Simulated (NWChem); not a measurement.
# NOF (nitrosyl fluoride) at B3LYP/def2-TZVPP

What is the vertical ionisation energy of NOF (nitrosyl fluoride) at B3LYP/def2-TZVPP? 

The calculation is run with NWChem 7.3.0.

3 further runs of the same task are left out: 3 set aside as unsound or not needed. Runs told in other sessions of the task aren't counted.

**What was measured.**

NIST CCCBDB; in doubt, as an older value, an estimate or one at odds with other calculations quotes, for the gas: dipole moment 1.81 D.

The runs below are set against these values where they give the same quantity.

### 1 The structure to begin with

NOF has 3 atoms, charge 0, and is taken as a singlet. As SMILES, `O=NF`. The shape is that of a PBE0-D4/def2-TZVP optimisation.

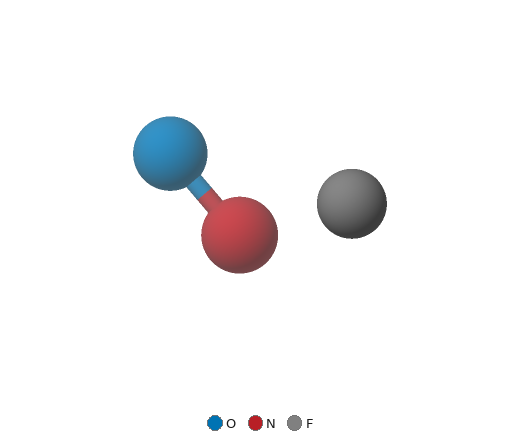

Viewed from a chosen angle; oxygen blue, nitrogen red, fluorine grey.

### 2 Energy and forces at B3LYP/def2-TZVPP

The input, m1.nw:

```
start m1
title "FNO B3LYP"
memory stack 880 mb heap 220 mb global 1100 mb

geometry units angstroms noautosym nocenter noautoz
   O        0.868350       0.242970       0.504740
   N        0.148930      -0.482540       0.029910
   F       -1.017290       0.239580      -0.534650
end

basis spherical bse
   O library def2-TZVPP
   N library def2-TZVPP
   F library def2-TZVPP
end

dft
   xc b3lyp
   mult 1
   grid fine
   convergence energy 1e-08
   iterations 100
   mulliken
end

task dft gradient
```

The run is started by

```console
nwchem m1.nw > m1.out
```

Standard output:

```text
[...]
          Wavefunction type:  closed shell.
          No. of atoms     :     3
          No. of electrons :    24
[...]
          Charge           :     0
          Spin multiplicity:     1
[...]
          AO basis - number of functions:    93
[...]
              XC Information
              --------------
                         B3LYP Method XC Potential
                     Hartree-Fock (Exact) Exchange  0.200
                        Slater Exchange Functional  0.800 local
                    Becke 1988 Exchange Functional  0.720 non-local
              Lee-Yang-Parr Correlation Functional  0.810
                  VWN I RPA Correlation Functional  0.190 local
[...]
 d= 0,ls=0.0,diis     1   -229.6577232562 -2.96D+02  1.68D-02  1.69D+00     1.5
[...]
 d= 0,ls=0.0,diis    11   -229.8153554910 -3.44D-09  6.79D-07  2.77D-08    14.2
         Total DFT energy =     -229.815355491021
      One electron energy =     -448.202129464637
           Coulomb energy =      177.725516403361
    Exchange-Corr. energy =      -25.811668939531
 Nuclear repulsion energy =       66.472926509786
[...]
      Total Density - Mulliken Population Analysis
     ---------------------------------------------
    Atom       Charge   Shell Charges
 -----------   ------   -------------------------------------------------------
    1 O    8     8.03   0.79  1.18  0.63  0.95  0.31  1.88  1.70  0.54  0.01  0.04  0.00
    2 N    7     6.76   0.82  1.15  0.68  0.83  0.38  1.33  1.16  0.26  0.02  0.12  0.01
    3 F    9     9.22   0.77  1.20  0.63  0.97  0.37  2.25  2.04  0.97  0.00  0.01  0.00
[...]
  wavefunction    = closed shell
                         DFT ENERGY GRADIENTS
    atom               coordinates                        gradient
                 x          y          z           x          y          z
   1 O       1.640944   0.459147   0.953820   -0.007266  -0.005844  -0.004635
   2 N       0.281437  -0.911868   0.056522   -0.002407   0.010918  -0.000146
   3 F      -1.922399   0.452741  -1.010342    0.009672  -0.005074   0.004781
[...]
```

Wall time 24 s (1 thread of Intel Xeon Platinum 8375C at 2.90GHz (Ice Lake), shared host); peak memory 0.12 GiB.

### 3 The doublet cation: a single-point energy at UB3LYP/def2-TZVPP

The input, m1.xyz:

```xyz
3

O      0.868350     0.242970     0.504740
N      0.148930    -0.482540     0.029910
F     -1.017290     0.239580    -0.534650
```

The input, run.py:

```python
from ase.io import read
from ase.calculators.nwchem import NWChem

mol = read('m1.xyz')

calc = NWChem(
    label='m1',
    theory='dft',
    memory='2200 mb',
    basis='def2-TZVPP',
    basispar='spherical bse',
    charge=1,
    dft={'xc': 'b3lyp', 'mult': '2', 'grid': 'fine', 'convergence': 'energy 1e-08', 'iterations': '100', 'mulliken': None},
    task='energy',
)
mol.calc = calc

print("Total energy (eV):", round(mol.get_potential_energy(), 6))
```

The run is started by

```console
export ASE_NWCHEM_COMMAND="nwchem PREFIX.nwi > PREFIX.nwo"
python run.py
```

Standard output:

```text
Total energy (eV): -6240.512855
```

The calculator wrote m1.nwi:

```
title "m1"

permanent_dir m1

scratch_dir m1

start m1

geometry units angstrom nocenter noautosym noautoz
  O  8.6834999999999996e-01 2.4296999999999999e-01 5.0473999999999997e-01
  N  1.4893000000000001e-01 -4.8254000000000002e-01 2.9909999999999999e-02
  F  -1.0172900000000000e+00 2.3957999999999999e-01 -5.3464999999999996e-01
end

charge 1

memory 2200 mb

basis spherical bse noprint
   * library def2-TZVPP
end

dft
  xc b3lyp
  mult 2
  grid fine
  convergence energy 1e-08
  iterations 100
  mulliken
end

task dft energy
```

m1.nwo:

```text
Northwest Computational Chemistry Package (NWChem) 7.3.0
             --------------------------------------------------------

           Job information
           ---------------

    nwchem branch   = 7.3.0
    use scalapack   = T
    input           = m1.nwi
    prefix          = m1.
    data base       = m1/m1.db
    status          = startup
    nproc           =        1

           Memory information
           ------------------

    heap     =     72089594 doubles =      550.0 Mbytes
    stack    =     72089599 doubles =      550.0 Mbytes
    global   =    144179200 doubles =     1100.0 Mbytes (distinct from heap & stack)
    total    =    288358393 doubles =     2200.0 Mbytes
    verify   = yes
    hardfail = no

           Directory information
           ---------------------

  0 permanent = m1
  0 scratch   = m1

                                NWChem Input Module
                                -------------------

                                        m1
                                        --

 Scaling coordinates for geometry "geometry" by  1.889725989
 (inverse scale =  0.529177249)

                             Geometry "geometry" -> ""
                             -------------------------

 Output coordinates in angstroms (scale by  1.889725989 to convert to a.u.)

[... 15 lines left out ...]
            Nuclear Dipole moment (a.u.)
[... 40 lines left out ...]
  convergence criterion.
[... 16 lines left out ...]
          Convergence on density requested:  1.00D-05
[... 23 lines left out ...]
          Spatial weights used:  Erf1
[... 3 lines left out ...]
          Convergence aids based upon iterative change in
[... 80 lines left out ...]
         Total DFT energy =     -229.334619309789
[... 1 line left out ...]
           Coulomb energy =      168.518172916480
[... 1 line left out ...]
 Nuclear repulsion energy =       66.472926509786
[... 662 lines left out ...]
                     DFT Final Beta Molecular Orbital Analysis
[... 727 lines left out ...]
   alpha     71     72     73     74     75     76     77     78     79     80
    beta     71     72     73     74     75     76     77     78     79     80
 overlap   0.999  0.999  0.999  0.999  0.993  0.961  0.838  0.955  0.842  0.986

   alpha     81     82     83     84     85     86     87     88     89     90
    beta     81     82     83     84     85     86     87     88     89     90
 overlap   0.974  0.975  1.000  0.998  0.999  0.999  0.999  0.999  0.999  1.000

   alpha     91     92     93
    beta     91     92     93
 overlap   1.000  1.000  1.000

     --------------------------
     Expectation value of S2:
     --------------------------
      <S2> =      0.7654 (Exact =     0.7500)

 center of mass
 --------------
 x =  -0.12929091 y =   0.06482928 z =  -0.06423198

 moments of inertia (a.u.)
 ------------------
          52.491564378682           7.667091243869         -61.750760387115
           7.667091243869         147.358110190622           2.203131703465
         -61.750760387115           2.203131703465         132.274227252274

     Multipole analysis of the density
     ---------------------------------

     L   x y z        total         alpha         beta         nuclear
     -   - - -        -----         -----         ----         -------
     0   0 0 0      1.000000    -12.000000    -11.000000     24.000000

     1   1 0 0      0.443982      1.409441      1.238528     -2.203987
[... 8 lines of this table left out ...]
     2   0 0 2     -8.956604    -13.282550    -12.161722     16.487667

 Task  times  cpu:       23.6s     wall:       23.6s
 Total times  cpu:       23.6s     wall:       23.6s
```

Run time: 25 s. Hardware: 1 thread of Intel Xeon Platinum 8375C at 2.90GHz (Ice Lake), shared host; peak memory 0.11 GiB.

### 4 What came out

At B3LYP/def2-TZVPP:

```
                                          quantity          value
                         singlet NOF: total energy  -229.81536 Eh
                        singlet NOF: dipole moment         1.39 D
                          singlet NOF: HOMO energy       -9.57 eV
                          singlet NOF: LUMO energy       -3.62 eV
                        singlet NOF: HOMO–LUMO gap        5.95 eV
             singlet NOF: largest force on an atom     0.613 eV/Å
                      doublet cation: total energy  -229.33462 Eh
doublet cation: HOMO energy (highest over α and β)      -20.91 eV
 doublet cation: LUMO energy (lowest over α and β)      -16.62 eV
                              doublet cation: ⟨S²⟩          0.765
vertical ionisation energy (to the doublet cation)      13.081 eV
```

In words: Removing an electron at fixed nuclei costs 13.08 eV (1262 kJ/mol). The largest force (singlet NOF) is 0.61 eV/Å: the shape isn't a stationary point for this species at this level. −ε(HOMO) before ionisation, 9.57 eV, is 3.51 eV below this ionisation energy. Mulliken charges (singlet NOF) run from -0.22 on F3 to +0.24 on N2. At B3LYP/def2-TZVPP: The measured dipole moment is 1.81 D (NIST CCCBDB; in doubt, as an older value, an estimate or one at odds with other calculations); the computed value is 0.42 D (23 %) too low. Mulliken charges (doublet cation) run from +0.13 on F3 to +0.58 on N2.
